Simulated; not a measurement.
**WHS₂: single-point calculation (part 1 of 2)**

System: WHS₂ (slab, 4 atoms in the cell).
Method: DFT PBE+D3(BJ), scalar-relativistic, plane waves, PAW, PAW set soft_1, spin-polarised.

The structure derives from an entry of the Crystallography Open Database. Figures and captions count atoms from 1; the log counts them from 0 in places.

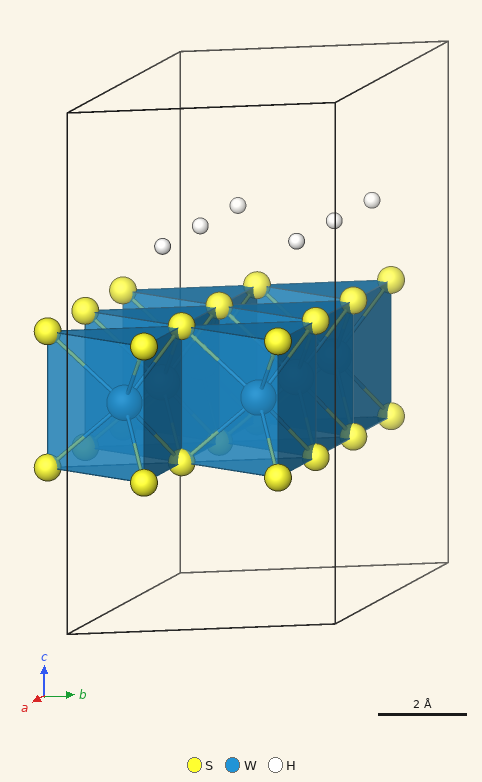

**Figure 1.** The structure as given in the input (polyhedral view of the 3 × 2 repeat of the cell, with the vacuum cut short, seen slightly off an axis; polyhedra are completed across the faces of the cell).

**The input**
```yaml
crystal:
  lattice:
    - [3.1595457183, 0.0, 0.0]
    - [-1.5797728592, 2.7362468565, 0.0]
    - [0.0, 0.0, 20.1521286713]
  atoms:
    - { symbol: S, position: [0.3333333333, 0.6666666667, 0.1984901975] }
    - { symbol: W, position: [0.6666666667, 0.3333333333, 0.2766985241] }
    - { symbol: S, position: [0.3333333333, 0.6666666667, 0.3549068581] }
    - { symbol: H, position: [0.4444444444, 0.5555555556, 0.4496859274], spin: 1.0 }
basis:
  ecutwfc: 420
kpoints:
  mp_grid: { grid: [9, 9, 1] }
hamiltonian:
  xc: pbe
  pseudopotentials: { kind: paw, paw: { folder: soft_1 } }
  dispersion: d3bj
scf:
  occupations: { method: gaussian, width: 0.05 }
output:
  forces: true
  eigenvalues: true
  populations: true
  write_density: true
  write_potential: true
  elf: true
  volumetric_format: npy
magnetization:
  spin_polarized: true
efield:
  axis: 3
  dipole_correction: true
  ramp_width: 0.04
```

Run on 1 thread of Arm Neoverse V2, 24 GiB of memory available, shared host.

Launched with:
```bash
dft run input.yaml --threads 1 --pin off --max-ram 3072MiB --backend cpu --events-out ev --progress --plain --runs-dir out
```

**What the program printed**
```
Engine: dft, aarch64-unknown-linux-gnu
Pseudopotentials: kind: paw
Pseudopotential: S, paw, valence charge 6, recommended cutoff 420 eV (normal), [file]
Pseudopotential: W, paw, valence charge 14, recommended cutoff 420 eV (normal), [file]
Pseudopotential: H, paw, valence charge 1, recommended cutoff 420 eV (normal), [file]
Functional definition: PBE
  parameter kappa = 0.804
  parameter beta = 0.06672455060314922
  exchange = pbe_x(kappa = kappa, mu = beta*pi^2/3)
  correlation = pbe_c(beta = beta)
Crystal: 4 atoms, lattice volume = 174.221 Å³
Basis set: ecut = 420 eV, 3367 PW (Γ), exchange–correlation on 48×48×270 points (8 copies of the dense FFT grid, shifted against one another)
Bands: 18, of which v1, the nominal top of the filled ones, is band 14 counted from 1 (13 counted from 0)
Symmetry: 2 space group operations
k-points: 25 of 81 (time reversal used)
Non-local potential: S, projectors of the file, l = 0: 2, l = 1: 2, l = 2: 1
Non-local potential: W, projectors of the file, l = 0: 3, l = 1: 2, l = 2: 2, l = 3: 1
Non-local potential: H, projectors of the file, l = 0: 2, l = 1: 1
PAW form: soft (Blöchl's): semilocal exchange-correlation on the pseudo side does not see the compensation charge
PAW one-centre angular grid: S, 110 points (default); XC on 64 Gauss nodes
PAW one-centre angular grid: W, 590 points (default); XC on 64 Gauss nodes
PAW one-centre angular grid: H, 110 points (default); XC on 64 Gauss nodes
Initial density: superposition of atomic densities (neutral atoms: chi_scale 0, normalization atom)
Starting moments: Σ|m| = 1 μB on 1 of 4 sites
Initial wavefunctions: pseudopotential atomic-orbital guess
Functional: x = pbe(κ = 0.804, μ = 0.2195149727645171), c = pbe(β = 0.06672455060314922)
SCF iter   1: F=—  HF=-12207.435878 eV  |F-HF|=—  |Δ(HF+E_count)|=         —  Δρ=1.36e-2 (↑1.29e-2 ↓1.36e-2)  dr2=1.31e0  dr2_m=1.34e-2  M=1.000 μB ∫|m|=1.011 μB  β_m=0.30  ethr=3.10e-3  p=-0.000 e·Å  D=-1.45e-6 V/Å  ΔV_dip=0.00 eV  dr2_dipole=6.35e-4  V_vac-E_F(+/−)=5.39/5.39 eV  ⟨swp⟩=11.7  Hψ=7313  notcnv=0
efield: sawtooth ramp at fractional position 0.8041 (placed from the atoms, in the widest stretch of the axis that holds none; the zero of the levels goes with the place), width 0.0400; the density the first Hamiltonian is built on has a dipole p = -0.000 e·Å; the dipole correction subtracts the counter field D = -1.45e-6 V/Å, which shifts the + side's vacuum level by +0.00 eV against the − side's; the planar-averaged density in the ramp window peaks in size at 1.3e-6 e/Å³
preconditioner: auto → none  [insulator: Δε(μ)=0.634 eV  Ē_g=9.006 eV  σ=0.050 eV  W_gap=1.00  n_scr=12 (ndim 8)  ℏωp=12.3 eV  f_vac=0.601  D(μ)=0.00/eV (n_scr^D=0)  ε∞_Penn≈2.9]
SCF iter   2: F=—  HF=-12207.139486 eV  |F-HF|=—  |Δ(HF+E_count)|=   2.96e-1  Δρ=7.75e-3 (↑7.09e-3 ↓7.75e-3)  dr2=3.21e-1  dr2_m=8.99e-3  M=1.000 μB ∫|m|=1.013 μB  β_m=0.30  ethr=3.10e-3  p=0.010 e·Å  D=1.09e-2 V/Å  ΔV_dip=-0.22 eV  dr2_dipole=2.52e-2  V_vac-E_F(+/−)=4.97/5.19 eV  ⟨swp⟩=2.4  Hψ=1854  notcnv=0  defer=25  κ⁻¹=1.0e0(r=1)
SCF iter   3: F=—  HF=-12207.158816 eV  |F-HF|=—  |Δ(HF+E_count)|=   1.93e-2  Δρ=5.56e-3 (↑4.86e-3 ↓5.56e-3)  dr2=5.60e-1  dr2_m=6.52e-3  M=1.000 μB ∫|m|=1.018 μB  β_m=0.30  ethr=1.19e-3  p=-0.068 e·Å  D=-7.05e-2 V/Å  ΔV_dip=1.42 eV  dr2_dipole=1.43e-1  V_vac-E_F(+/−)=5.31/3.88 eV  ⟨swp⟩=3.5  Hψ=1750  notcnv=0  defer=25  κ⁻¹=4.4e-1(r=2)
SCF iter   4: F=—  HF=-12207.112743 eV  |F-HF|=—  |Δ(HF+E_count)|=   4.61e-2  Δρ=3.96e-3 (↑3.33e-3 ↓3.96e-3)  dr2=8.14e-2  dr2_m=3.78e-3  M=1.000 μB ∫|m|=1.017 μB  β_m=0.30  ethr=1.19e-3  p=-0.016 e·Å  D=-1.67e-2 V/Å  ΔV_dip=0.34 eV  dr2_dipole=1.06e-2  V_vac-E_F(+/−)=4.94/4.60 eV  ⟨swp⟩=3.1  Hψ=1659  notcnv=0  defer=24  κ⁻¹=2.9e-2(r=3)
SCF iter   5: F=—  HF=-12207.111526 eV  |F-HF|=—  |Δ(HF+E_count)|=   1.22e-3  Δρ=2.58e-3 (↑2.41e-3 ↓2.58e-3)  dr2=2.13e-2  dr2_m=2.46e-3  M=1.000 μB ∫|m|=1.020 μB  β_m=0.30  ethr=3.02e-4  p=-0.032 e·Å  D=-3.32e-2 V/Å  ΔV_dip=0.67 eV  dr2_dipole=1.26e-4  V_vac-E_F(+/−)=5.17/4.50 eV  ⟨swp⟩=2.8  Hψ=1393  notcnv=0  defer=23  κ⁻¹=6.9e-3(r=4)
SCF iter   6: F=—  HF=-12207.112871 eV  |F-HF|=—  |Δ(HF+E_count)|=   1.34e-3  Δρ=1.25e-3 (↑1.25e-3 ↓1.16e-3)  dr2=1.43e-3  dr2_m=1.64e-3  M=1.000 μB ∫|m|=1.021 μB  β_m=0.30  ethr=7.87e-5  p=-0.033 e·Å  D=-3.47e-2 V/Å  ΔV_dip=0.70 eV  dr2_dipole=4.44e-5  V_vac-E_F(+/−)=5.16/4.46 eV  ⟨swp⟩=2.1  Hψ=1359  notcnv=0  defer=23  κ⁻¹=5.1e-4(r=5)
SCF iter   7: F=—  HF=-12207.114685 eV  |F-HF|=—  |Δ(HF+E_count)|=   1.81e-3  Δρ=8.35e-4 (↑8.08e-4 ↓8.35e-4)  dr2=3.19e-4  dr2_m=1.02e-3  M=1.000 μB ∫|m|=1.022 μB  β_m=0.30  ethr=5.31e-6  p=-0.031 e·Å  D=-3.17e-2 V/Å  ΔV_dip=0.64 eV  dr2_dipole=2.70e-5  V_vac-E_F(+/−)=5.12/4.48 eV  ⟨swp⟩=2.2  Hψ=1342  notcnv=0  defer=23  κ⁻¹=9.8e-6(r=6)
SCF iter   8: F=—  HF=-12207.115726 eV  |F-HF|=—  |Δ(HF+E_count)|=   1.04e-3  Δρ=6.79e-4 (↑6.79e-4 ↓5.96e-4)  dr2=1.41e-4  dr2_m=6.29e-4  M=1.000 μB ∫|m|=1.023 μB  β_m=0.30  ethr=1.18e-6  p=-0.033 e·Å  D=-3.41e-2 V/Å  ΔV_dip=0.69 eV  dr2_dipole=8.09e-6  V_vac-E_F(+/−)=5.16/4.47 eV  ⟨swp⟩=2.1  Hψ=1394  notcnv=0  defer=23  κ⁻¹=6.2e-6(r=7)
SCF iter   9: F=—  HF=-12207.116333 eV  |F-HF|=—  |Δ(HF+E_count)|=   6.07e-4  Δρ=5.14e-4 (↑4.63e-4 ↓5.14e-4)  dr2=8.15e-5  dr2_m=3.77e-4  M=1.000 μB ∫|m|=1.024 μB  β_m=0.30  ethr=5.22e-7  p=-0.032 e·Å  D=-3.34e-2 V/Å  ΔV_dip=0.67 eV  dr2_dipole=1.01e-5  V_vac-E_F(+/−)=5.15/4.48 eV  ⟨swp⟩=2.2  Hψ=1359  notcnv=0  defer=23  κ⁻¹=8.5e-7(r=8)
SCF iter  10: F=—  HF=-12207.116687 eV  |F-HF|=—  |Δ(HF+E_count)|=   3.55e-4  Δρ=3.89e-4 (↑3.89e-4 ↓3.70e-4)  dr2=4.33e-6  dr2_m=2.30e-4  M=1.000 μB ∫|m|=1.025 μB  β_m=1.20  ethr=3.02e-7  p=-0.033 e·Å  D=-3.46e-2 V/Å  ΔV_dip=0.70 eV  dr2_dipole=9.06e-7  V_vac-E_F(+/−)=5.17/4.48 eV  ⟨swp⟩=2.1  Hψ=1340  notcnv=0  defer=23
Mixer restart at iter 10: flushing history
spin-set hold released at iteration 10 (site moments contracting): the magnetisation degrees of freedom join the quasi-Newton model from the next iteration; the mixer history was flushed
SCF iter  11: F=—  HF=-12207.117256 eV  |F-HF|=—  |Δ(HF+E_count)|=   5.69e-4  Δρ=1.04e-4 (↑4.73e-5 ↓1.04e-4)  dr2=1.03e-4  dr2_m=5.80e-6  M=1.000 μB ∫|m|=1.027 μB  β_m=1.20  ethr=1.60e-8  p=-0.033 e·Å  D=-3.42e-2 V/Å  ΔV_dip=0.69 eV  dr2_dipole=3.01e-5  V_vac-E_F(+/−)=5.18/4.49 eV  ⟨swp⟩=4.0  Hψ=2430  notcnv=0  defer=23  κ⁻¹=1.0e0(r=1)
density mixer auto → broyden: gapped, with few screened modes (density of states about μ 0.32 of a free-electron gas's, 12 screened modes)
SCF iter  12: F=—  HF=-12207.117265 eV  |F-HF|=—  |Δ(HF+E_count)|=   8.89e-6  Δρ=7.61e-5 (↑7.61e-5 ↓6.42e-5)  dr2=1.07e-4  dr2_m=2.06e-6  M=1.000 μB ∫|m|=1.027 μB  β_m=1.20  ethr=1.60e-8  p=-0.034 e·Å  D=-3.57e-2 V/Å  ΔV_dip=0.72 eV  dr2_dipole=2.07e-5  V_vac-E_F(+/−)=5.19/4.47 eV  ⟨swp⟩=3.5  Hψ=1932  notcnv=0  defer=23  κ⁻¹=2.7e-1(r=2)
SCF iter  13: F=—  HF=-12207.117263 eV  |F-HF|=—  |Δ(HF+E_count)|=   2.47e-6  Δρ=3.93e-5 (↑3.93e-5 ↓3.80e-5)  dr2=1.93e-5  dr2_m=2.87e-7  M=1.000 μB ∫|m|=1.027 μB  β_m=1.20  ethr=1.60e-8  p=-0.034 e·Å  D=-3.50e-2 V/Å  ΔV_dip=0.71 eV  dr2_dipole=5.90e-6  V_vac-E_F(+/−)=5.19/4.48 eV  ⟨swp⟩=3.1  Hψ=1768  notcnv=0  defer=23  κ⁻¹=2.6e-2(r=3)
SCF iter  14: F=—  HF=-12207.117270 eV  |F-HF|=—  |Δ(HF+E_count)|=   6.89e-6  Δρ=2.70e-5 (↑2.59e-5 ↓2.70e-5)  dr2=4.79e-6  dr2_m=1.51e-8  M=1.000 μB ∫|m|=1.027 μB  β_m=1.20  ethr=1.60e-8  p=-0.034 e·Å  D=-3.55e-2 V/Å  ΔV_dip=0.71 eV  dr2_dipole=4.74e-8  V_vac-E_F(+/−)=5.19/4.48 eV  ⟨swp⟩=2.0  Hψ=1250  notcnv=0  defer=23  κ⁻¹=1.0e-2(r=4)
SCF iter  15: F=—  HF=-12207.117274 eV  |F-HF|=—  |Δ(HF+E_count)|=   4.49e-6  Δρ=1.91e-5 (↑1.91e-5 ↓1.89e-5)  dr2=1.37e-6  dr2_m=1.79e-9  M=1.000 μB ∫|m|=1.027 μB  β_m=1.20  ethr=1.60e-8  p=-0.034 e·Å  D=-3.55e-2 V/Å  ΔV_dip=0.71 eV  dr2_dipole=1.18e-9  V_vac-E_F(+/−)=5.19/4.48 eV  ⟨swp⟩=2.1  Hψ=1020  notcnv=0  defer=23  κ⁻¹=6.0e-4(r=5)
SCF iter  16: F=—  HF=-12207.117280 eV  |F-HF|=—  |Δ(HF+E_count)|=   5.97e-6  Δρ=4.85e-6 (↑3.40e-6 ↓4.85e-6)  dr2=7.67e-8  dr2_m=1.93e-9  M=1.000 μB ∫|m|=1.027 μB  β_m=1.20  ethr=3.70e-10  p=-0.034 e·Å  D=-3.54e-2 V/Å  ΔV_dip=0.71 eV  dr2_dipole=2.31e-9  V_vac-E_F(+/−)=5.19/4.48 eV  ⟨swp⟩=14.4  Hψ=8315  notcnv=0  κ⁻¹=6.6e-5(r=6)
SCF iter  17: F=-12207.117280 eV  HF=-12207.117280 eV  |F-HF|=8.55e-9  |Δ(HF+E_count)|=   3.09e-7  Δρ=1.55e-6 (↑1.55e-6 ↓1.50e-6)  dr2=1.13e-8  dr2_m=1.64e-10  M=1.000 μB ∫|m|=1.027 μB  ethr=2.84e-10  p=-0.034 e·Å  D=-3.54e-2 V/Å  ΔV_dip=0.71 eV  dr2_dipole=1.14e-9  V_vac-E_F(+/−)=5.19/4.48 eV  ⟨swp⟩=11.1  Hψ=6534  notcnv=0
SCF 1 converged in 17 iterations: F = -12207.117280 eV  dr2 = 1.13e-8
  greatest PAW one-centre occupation: 0.999 electrons in one spin orbital (limit 2), on the W atom at site 1 (counted from 0), in its partial waves of l = 0
```

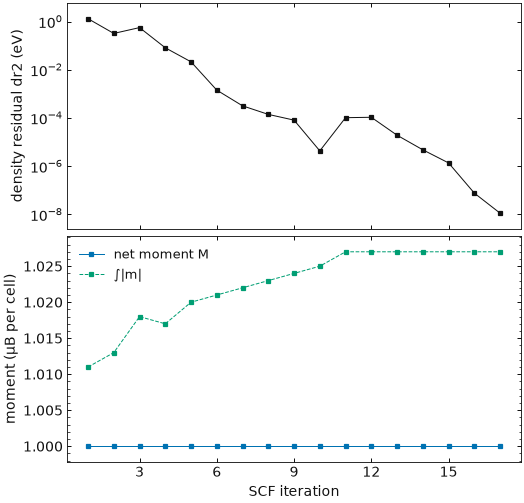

**Figure 2.** Convergence of the self-consistent field: density residual dr2 and magnetic moment against the SCF iteration. The residual comes down, with one marked jump up, by a factor of about 25, at step 11. The net moment stays at 1.0 μB per cell.

The PBE+D3(BJ) single point behind this (4 atoms in its input) needed 28 s on one thread of Arm Neoverse V2. The machine was shared, so the time is rough. The program was a development build.
